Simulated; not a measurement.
# Monolayer VO₂F as photoemission might map it

A single sheet of VO₂F, cut from the crystal (space group Cm), with relaxed atoms (a = 3.128 Å and b = 4.132 Å in the plane). On the left, the states along lines of the zone; on the right, cuts at fixed wave vector, each scaled to its own maximum. Calculated with the PBEsol+U functional (a plane-wave cutoff of 420 eV and 8 × 6 × 1 k-points). Zero is the highest filled state on the path.

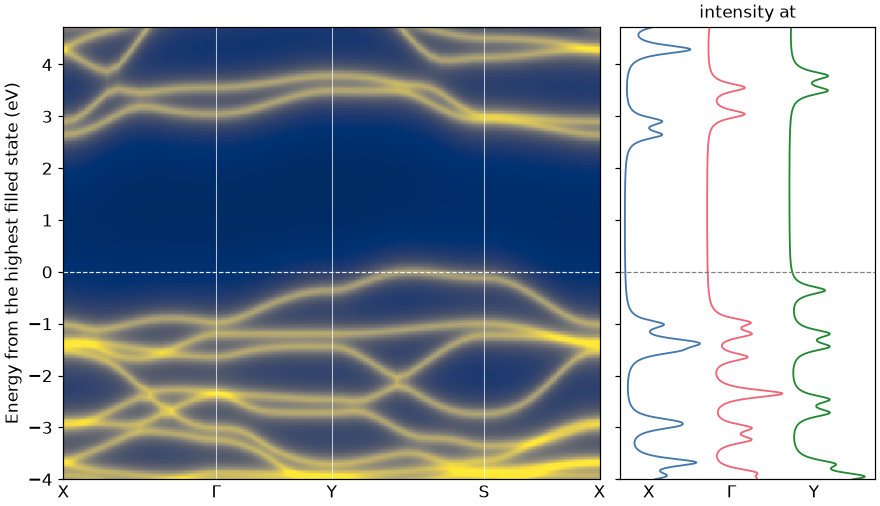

The highest filled state on the path lies between S and Y, about 50 % of the way from S, the lowest empty one at X: an indirect gap of 2.64 eV, with 3.05 eV for the smallest vertical step, at S. The layer is polar: the vacuum levels on its two sides differ by 1.3 eV, and that field shifts the states of one face against those of the other. Read downwards, the filled peaks at Y begin at −0.36 and −1.19 eV.

For this picture levels are drawn 200 meV wide (full width at half height), and joined by number between the computed points, so a crossing can look like a narrow gap; bright means much weight. No photoemission matrix elements are included. Photoemission itself sees only the part below zero. Whether VO₂F takes this crystal structure at room conditions isn't tested here. Gaps from this functional are too small as a rule. Spin–orbit coupling is left out.

Run time: 26 s on 4 threads of Arm Neoverse V1, shared host (SCF, states at listed k-points, fields at the nuclei and DOS, PBEsol+U, spin-polarised, VO2F, 4 atoms, k-mesh 8×6×1, cutoff 420 eV).
